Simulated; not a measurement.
# Collinear magnetic orders of CeSi2Ir2, part 2 of 2

Does CeSi2Ir2 prefer parallel or opposed moments?

Plane-wave spin-polarised DFT; first run at PBE with U = 6 eV on Ce f; each input names its own settings.

So far. Step 2 (Start 1: ferro +): The run ends ferromagnetic, with moments up to 0.993 μB.

In doubt: a part-filled 4f shell, where there is one, can sit in one of many states (step 3), so energies may not be the lowest and differences between runs may mislead.

## Step 3: Run 2 (antiferro q=(1/2,1/2,1/2) +−)

Level of this step: PBE with U = 6 eV on Ce f; plane-wave spin-polarised DFT, collinear, default PAW files, self-consistent single point.

Wavevectors q are in fractions of the reciprocal vectors of the first cell as typed.

Now an order with opposed moments, at the same cutoff and smearing.

This order needs a doubled cell of 10 atoms.

input.yaml reads:

```yaml
crystal:
  lattice:
    - [-4.0882, 4.0882, 10.1696]
    - [0.0, 0.0, 10.1696]
    - [0.0, 4.0882, 0.0]
  atoms:
    - { symbol: Ce, position: [0.0, 0.0, 0.0], spin: 1.0 }
    - { symbol: Ce, position: [0.5, 0.0, 0.0], spin: -1.0 }
    - { symbol: Si, position: [0.0, 0.3758, 0.0] }
    - { symbol: Si, position: [0.5, 0.3758, 0.0] }
    - { symbol: Si, position: [0.0, 0.6242, 0.0] }
    - { symbol: Si, position: [0.5, 0.6242, 0.0] }
    - { symbol: Ir, position: [0.0, 0.25, 0.5] }
    - { symbol: Ir, position: [0.5, 0.25, 0.5] }
    - { symbol: Ir, position: [0.5, 0.75, 0.5] }
    - { symbol: Ir, position: [0.0, 0.75, 0.5] }
magnetization:
  spin_polarized: true
kpoints:
  mp_grid: { grid: [8, 16, 16] }
hamiltonian:
  xc: pbe
  hubbard: { sites: [{ species: Ce, l: f, u_eff: 6.0 }] }
scf:
  occupations: { method: fermi_dirac, width: 0.05 }
  lower_state_search: "off"
checkpoint:
  write: ground.run
  compress: false
  write_wavefunctions: false
  write_every: 100000
```

Run with:

```bash
> dft run input.yaml --threads 4 --pin off --max-ram 8192MiB --backend cpu --events-out ev --progress --plain --runs-dir out
```

Numbers of over 12 decimals in the logs are rounded to 6 here.

Log:

```text
[...]
Crystal: 10 atoms, lattice volume = 169.968 Å³
Basis set: ecut = 420 eV, 3329 PW (Γ), FFT grids on a1−a2−a3, a2, a3
Bands: 66, of which v1, the nominal top of the filled ones, is band 54 counted from 1 (53 counted from 0)
Symmetry: 16 space group operations
[...]
k-points: 205 of 2048
[...]
Starting moments: Σ|m| = 2 μB on 2 of 10 sites
Starting magnetic order: antiferromagnet; a translation exchanges its spin sublattices: spin-degenerate at every k-point
[...]
SCF iter   1: F=—  HF=-63452.159847 eV  |F-HF|=—  |Δ(HF+E_count)|=         —  Δρ=7.84e-2 (↑7.84e-2 ↓7.84e-2)  dr2=2.72e1  dr2_m=3.82e-1  M=0.000 μB ∫|m|=0.343 μB  β_m=0.30  ethr=3.10e-3  ⟨swp⟩=7.3  Hψ=62867  notcnv=0  defer=61
[...]
SCF iter  22: F=-63444.167231 eV  HF=-63444.167231 eV  |F-HF|=9.97e-10  |Δ(HF+E_count)|=   2.90e-8  Δρ=1.82e-6 (↑1.82e-6 ↓1.82e-6)  dr2=1.59e-8  dr2_m=2.99e-9  M=0.000 μB ∫|m|=2.264 μB  ethr=9.26e-11  ⟨swp⟩=19.6  Hψ=101513  notcnv=0
SCF 1, on 66 bands, converged in 22 iterations: F = -63444.167231 eV; the run's SCF on all bands comes behind
[...]
SCF converged after 22 iterations
Magnetization: 0.0000 μB (54.0000 up, 54.0000 down)
Absolute magnetization: 2.2386 μB (∫|ρ↑−ρ↓|, with the PAW one-centre terms)
[...]
Per-site moments (μB) at R_I (Å): [(0.994139, 1.301306), (-0.994139, 1.301306), (0.000423339, 0.994719), (-0.000423339, 0.994719), (0.000423339, 0.994719), (-0.000423339, 0.994719), (2.277209659997624e-17, 0.994719), (4.782984646334872e-18, 0.994719), (-2.485358073827516e-16, 0.994719), (2.0886374777240032e-16, 0.994719)]
Free energy (F): -63444.167231 eV
[...]
Internal energy: -63444.134444 eV  (E = F + TS)
E sigma→0 (E₀):  -63444.150838 eV
Entropy (-TS):   -0.032787 eV (-3.279 meV/atom)
Fermi energy:    17.098345 eV
[...]
--- Band table (eV; the first three rows and the last of 410) ---
  k-point 0 ↑: bands = [... 50 lower, 16.2629, 16.6707, 16.8707, 16.8707, 17.7302, 17.7304, 18.7257, 19.1473, ... 8 higher]
  k-point 1 ↑: bands = [... 50 lower, 16.1941, 16.2578, 16.4700, 17.2978, 17.8021, 17.8920, 18.5207, 18.8078, ... 8 higher]
  k-point 2 ↑: bands = [... 50 lower, 15.7652, 15.8978, 16.2805, 17.7547, 17.8219, 17.9559, 18.0568, 18.9915, ... 8 higher]
  k-point 204 ↓: bands = [... 50 lower, 15.5151, 15.6920, 15.6920, 15.7031, 15.7031, 18.1870, 18.1870, 18.1877, ... 8 higher]
Bands: 73, of which v1, the nominal top of the filled ones, is band 54 counted from 1 (53 counted from 0)
[...]
SCF iter   1: F=—  HF=-63444.167234 eV  |F-HF|=—  |Δ(HF+E_count)|=         —  Δρ=1.83e-6 (↑1.83e-6 ↓1.83e-6)  dr2=1.57e-8  dr2_m=2.98e-9  M=0.000 μB ∫|m|=2.264 μB  β_m=0.30  ethr=1.78e-7  ⟨swp⟩=4.6  Hψ=109319  notcnv=0
eigensolver tolerance schedule: the retry pair's looser diagonalisation over-reported the residual by 12215.61 of it (diagonalisation noise at 2.34 of the residual, at the tolerance the schedule requests for it); recorded, not acted on — ethr = c·dr2/N_el stays at c = 1.0e-1
[...]
SCF iter   2: F=—  HF=-63444.167231 eV  |F-HF|=—  |Δ(HF+E_count)|=   2.86e-6  Δρ=1.51e-6 (↑1.51e-6 ↓1.51e-6)  dr2=1.17e-8  dr2_m=2.10e-9  M=0.000 μB ∫|m|=2.264 μB  β_m=0.65  ethr=1.46e-11  ⟨swp⟩=10.9  Hψ=67243  notcnv=0
SCF iter   3: F=-63444.167231 eV  HF=-63444.167231 eV  |F-HF|=8.73e-10  |Δ(HF+E_count)|=   8.73e-9  Δρ=5.96e-7 (↑5.96e-7 ↓5.96e-7)  dr2=2.14e-9  dr2_m=1.77e-10  M=0.000 μB ∫|m|=2.264 μB  ethr=1.09e-11  ⟨swp⟩=1.7  Hψ=39058  notcnv=0
SCF 2 converged in 3 iterations: F = -63444.167231 eV  dr2 = 2.14e-9
SCF converged after 25 iterations (22 of them on 66 bands)
Magnetization: 0.0000 μB (54.0000 up, 54.0000 down)
Absolute magnetization: 2.2384 μB (∫|ρ↑−ρ↓|, with the PAW one-centre terms)
[...]
Per-site moments (μB) at R_I (Å): [(0.994121, 1.301306), (-0.994121, 1.301306), (0.000428701, 0.994719), (-0.000428701, 0.994719), (0.000428701, 0.994719), (-0.000428701, 0.994719), (1.441899212396369e-16, 0.994719), (-1.5872280864621988e-16, 0.994719), (-2.708850370821334e-16, 0.994719), (2.316291816684757e-16, 0.994719)]
Free energy (F): -63444.167231 eV
[...]
Internal energy: -63444.134442 eV  (E = F + TS)
E sigma→0 (E₀):  -63444.150837 eV
Entropy (-TS):   -0.032789 eV (-3.279 meV/atom)
Fermi energy:    17.098345 eV
[...]
--- Band table (eV; the first three rows and the last of 410) ---
  k-point 0 ↑: bands = [... 50 lower, 16.2629, 16.6707, 16.8707, 16.8707, 17.7303, 17.7304, 18.7257, 19.1473, ... 15 higher]
  k-point 1 ↑: bands = [... 50 lower, 16.1941, 16.2578, 16.4700, 17.2978, 17.8021, 17.8921, 18.5206, 18.8078, ... 15 higher]
  k-point 2 ↑: bands = [... 50 lower, 15.7652, 15.8978, 16.2805, 17.7547, 17.8219, 17.9559, 18.0568, 18.9915, ... 15 higher]
  k-point 204 ↓: bands = [... 50 lower, 15.5152, 15.6920, 15.6920, 15.7031, 15.7031, 18.1870, 18.1870, 18.1877, ... 15 higher]
Occupation matrices written to <dir>
```

It took 4.6 min on 4 threads of Arm Neoverse V1, shared host; peak memory 3.7 GiB; 18 min of CPU time.

Site moment by atom:

```
atom  site moment (μB)
 Ce1             0.994
 Ce2            -0.994
 Si3             0.000
 Si4             0.000
 Si5             0.000
 Si6             0.000
 Ir7             0.000
 Ir8             0.000
 Ir9             0.000
Ir10             0.000
```

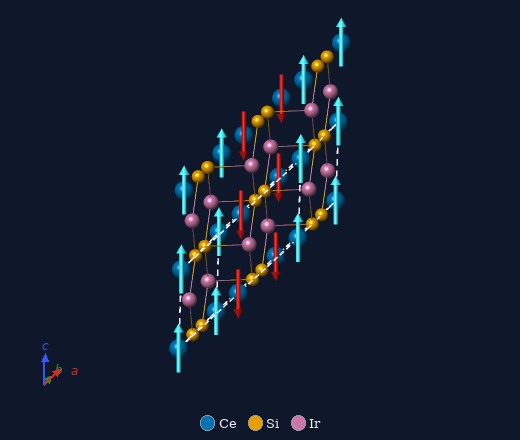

Site moment as arrows, the longest 0.994 μB. Up and down stand for the sign. Arrows give size and sign along the axis of quantisation, drawn up and down the page. The two directions have two colours. 1×1×2 cells are drawn. Some periodic images of atoms are drawn too.

The run ends antiferromagnetic, with moments up to 0.994 μB, 39.6 meV an atom below the first run in free energy.

## Step 4: Run 3 (antiferro q=(0,0,1/2) +−)

This order needs a doubled cell of 10 atoms.

This run holds the same structure in another cell (a 11.698 → 5.849 Å, b 10.170 → 5.849 Å, c 4.088 → 11.698 Å, α 90.0 → 139.1°, β 69.5 → 139.1°, γ 29.6 → 59.2°).

input.yaml, the sections that differ from step 3:

```yaml
crystal:
  lattice:
    - [-2.0441, 2.0441, 5.0848]
    - [2.0441, -2.0441, 5.0848]
    - [4.0882, 4.0882, -10.1696]
  atoms:
    - { symbol: Ce, position: [0.0, 0.0, 0.0], spin: 1.0 }
    - { symbol: Ce, position: [0.0, 0.0, 0.5], spin: -1.0 }
    - { symbol: Si, position: [0.3758, 0.3758, 0.0] }
    - { symbol: Si, position: [0.3758, 0.3758, 0.5] }
    - { symbol: Si, position: [0.6242, 0.6242, 0.0] }
    - { symbol: Si, position: [0.6242, 0.6242, 0.5] }
    - { symbol: Ir, position: [0.75, 0.25, 0.25] }
    - { symbol: Ir, position: [0.75, 0.25, 0.75] }
    - { symbol: Ir, position: [0.25, 0.75, 0.25] }
    - { symbol: Ir, position: [0.25, 0.75, 0.75] }
kpoints:
  mp_grid: { grid: [16, 16, 8] }
# magnetization, hamiltonian, scf, checkpoint: as in step 3
```

Log:

```text
basis.fft_grid_basis auto: the FFT boxes are laid along the combinations [[1, 1, 1], [0, 1, 0], [-1, 1, 0]] of the cell's own vectors, 5.782, 5.849 and 5.782 Å long. The dense box has 40×40×40 points. Along the cell's own vectors, as sized, it would have 40×40×80, 2.00 times as many. basis.fft_grid_basis: typed keeps the cell's own vectors: state it where this run's energies or levels are differenced outside the engine with another run's, or held beside a run that keeps those vectors.
[...]
SCF iter  25: F=—  HF=-63444.165160 eV  |F-HF|=—  |Δ(HF+E_count)|=   1.86e-5  Δρ=6.93e-5 (↑6.93e-5 ↓6.93e-5)  dr2=2.00e-5  dr2_m=3.57e-6  M=0.000 μB ∫|m|=2.180 μB  β_m=0.93  ethr=9.47e-8  ⟨swp⟩=2.4  Hψ=36161  notcnv=0  defer=1301
SCF iter  26: F=—  HF=-63444.165160 eV  |F-HF|=—  |Δ(HF+E_count)|=   8.27e-8  Δρ=3.69e-6 (↑3.69e-6 ↓3.69e-6)  dr2=7.66e-8  dr2_m=5.31e-9  M=0.000 μB ∫|m|=2.180 μB  β_m=0.96  ethr=9.26e-11  ⟨swp⟩=20.1  Hψ=189492  notcnv=0
Error: SIGTERM received: cancelled by the caller after 26 completed SCF iterations
```

Wall time 6.2 min (4 threads); peak memory 5.2 GiB.

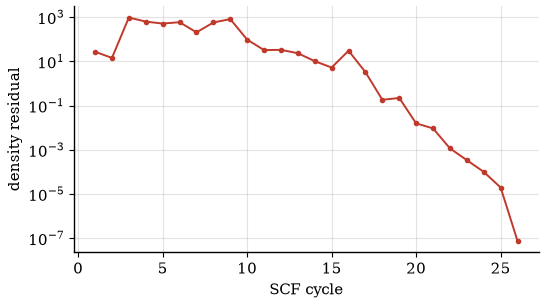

Residual by cycle in this run.

The run was cut off at its time limit.

After 26 cycles the residual stands at 7.7e-8.

The program's message: “Error: SIGTERM received: cancelled by the caller after 26 completed SCF iterations”

## Step 5: Start 4: antiferro q=(0,1/2,0) +−

This order needs a doubled cell of 10 atoms.

This run holds the same structure in another cell (a 11.698 → 5.849 Å, b 10.170 → 11.698 Å, c 4.088 → 5.849 Å, α 90.0 → 139.1°, β 69.5 → 139.1°, γ 29.6 → 59.2°).

input.yaml, the sections that differ from step 4:

```yaml
crystal:
  lattice:
    - [-2.0441, 2.0441, 5.0848]
    - [4.0882, -4.0882, 10.1696]
    - [2.0441, 2.0441, -5.0848]
  atoms:
    - { symbol: Ce, position: [0.0, 0.0, 0.0], spin: 1.0 }
    - { symbol: Ce, position: [0.0, 0.5, 0.0], spin: -1.0 }
    - { symbol: Si, position: [0.3758, 0.1879, 0.0] }
    - { symbol: Si, position: [0.3758, 0.6879, 0.0] }
    - { symbol: Si, position: [0.6242, 0.3121, 0.0] }
    - { symbol: Si, position: [0.6242, 0.8121, 0.0] }
    - { symbol: Ir, position: [0.75, 0.125, 0.5] }
    - { symbol: Ir, position: [0.75, 0.625, 0.5] }
    - { symbol: Ir, position: [0.25, 0.375, 0.5] }
    - { symbol: Ir, position: [0.25, 0.875, 0.5] }
kpoints:
  mp_grid: { grid: [16, 8, 16] }
# magnetization, hamiltonian, scf, checkpoint: as in step 4
```

Log:

```text
basis.fft_grid_basis auto: the FFT boxes are laid along the combinations [[1, 0, 1], [0, 1, 2], [0, 0, 1]] of the cell's own vectors, 4.088, 8.176 and 5.849 Å long. The dense box has 30×60×40 points. Along the cell's own vectors, as sized, it would have 40×80×40, 1.78 times as many. Of the 4 symmetry operations that the crystal satisfies within crystal.symmetry.tolerance (time reversal apart; of a slab, those that ke [...]
[...]
SCF iter   9: F=—  HF=-63438.773896 eV  |F-HF|=—  |Δ(HF+E_count)|=   5.58e-1  Δρ=2.13e-2 (↑2.13e-2 ↓2.13e-2)  dr2=3.35e-1  dr2_m=5.81e-1  M=0.000 μB ∫|m|=2.819 μB  β_m=0.30  ethr=4.85e-4  ⟨swp⟩=10.0  Hψ=117373  notcnv=0  defer=2268
SCF iter  10: F=—  HF=-63440.835503 eV  |F-HF|=—  |Δ(HF+E_count)|=    2.06e0  Δρ=2.37e-2 (↑2.37e-2 ↓2.37e-2)  dr2=1.64e0  dr2_m=5.12e-1  M=0.000 μB ∫|m|=2.208 μB  β_m=0.30  ethr=3.10e-4  ⟨swp⟩=9.7  Hψ=101154  notcnv=0  defer=2359
SCF iter  11: F=—  HF=-63442.454284 eV  |F-HF|=—  |Δ(HF+E_count)|=    1.62e0  Δρ=1.53e-2 (↑1.53e-2 ↓1.53e-2)  dr2=7.29e-1  dr2_m=1.81e-1  M=0.000 μB ∫|m|=2.207 μB  β_m=0.30  ethr=3.10e-4  ⟨swp⟩=7.8  Hψ=89972  notcnv=0  defer=2078
```

Run time: 6.3 min. Hardware: 4 threads; peak memory 7.1 GiB.

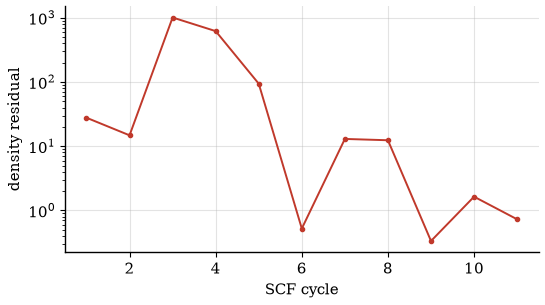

Residual by cycle in this run.

The run was cut off at its time limit.

After 11 cycles the residual stands at 0.73.

## Step 6: The states side by side

Lowest of the starts tried; no proof of the ground state. Ranking, by row:

```csv
typed order,final state,order kept,energy over the lowest (meV an atom),energy (meV a magnetic atom),largest moment (μB),net moment (μB a cell),atoms
"antiferro q=(1/2,1/2,1/2) +-",antiferromagnetic,yes,0,0,0.994,0,10
ferro +,ferromagnetic,yes,39.59,197.9,0.993,1.039,5
```

## Step 7: Summary of results

```json
{
  "lowest state found": "antiferromagnetic (typed antiferro q=(1/2,1/2,1/2) +−)",
  "largest site moment in that state": "0.994 μB",
  "net moment a cell in that state": "0 μB",
  "next state": "ferromagnetic, 198 meV a magnetic atom higher"
}
```

**Reading.** Of the runs that finished, the antiferromagnetic state from the start «antiferro q=(1/2,1/2,1/2) +−» lies lowest, with moments up to 0.994 μB, 198 meV a magnetic atom below the next, a ferromagnetic state. The moments on Ce change by no more than 1 % between the orders, so they keep their size. Not in the ranking, since the run did not finish: «antiferro q=(0,0,1/2) +−» and «antiferro q=(0,1/2,0) +−».

**Limits.** Only free energies at a smearing of 0.05 eV are compared; with states at the Fermi level the differences shift at zero width. Only 2 distinct collinear end states were compared; further patterns, canted and longer-period orders are not in the ranking. The cell is a database entry; whether it is the phase that this substance takes at low temperature was not checked, so the results belong to this structure alone. The program's own search for lower states was off in the run that this rests on. Compounds of Ce, Sm and Yb can be of mixed valence; a U then imposes a local moment that the real crystal need not have. The orders lie much further apart than the couplings allow: they ended in unlike orbital states under U, so the ranking is not one of magnetic orders alone and the state may not be the lowest. Open f shells have many stationary orbital fillings and no spin–orbit coupling acts here, so the state need not be the lowest and spin-only moments miss the orbital part.

[Logs and program files are shortened in this print: banners, set-up blocks, solver, clock and traceback lines can be left out without a mark of their own.]

[Logs are printed without paths, hosts, clocks, repeated set-up lines and the standing remarks that a program may print on its own settings, such as how far it seeks lower states.]

[Hosts, paths, dates, database ids (printed as entryN), source tags and the programs' standing remarks are cut or masked in the printed files.]

[Where a cell is said to come from a database of computed structures, the database is the Materials Project.]
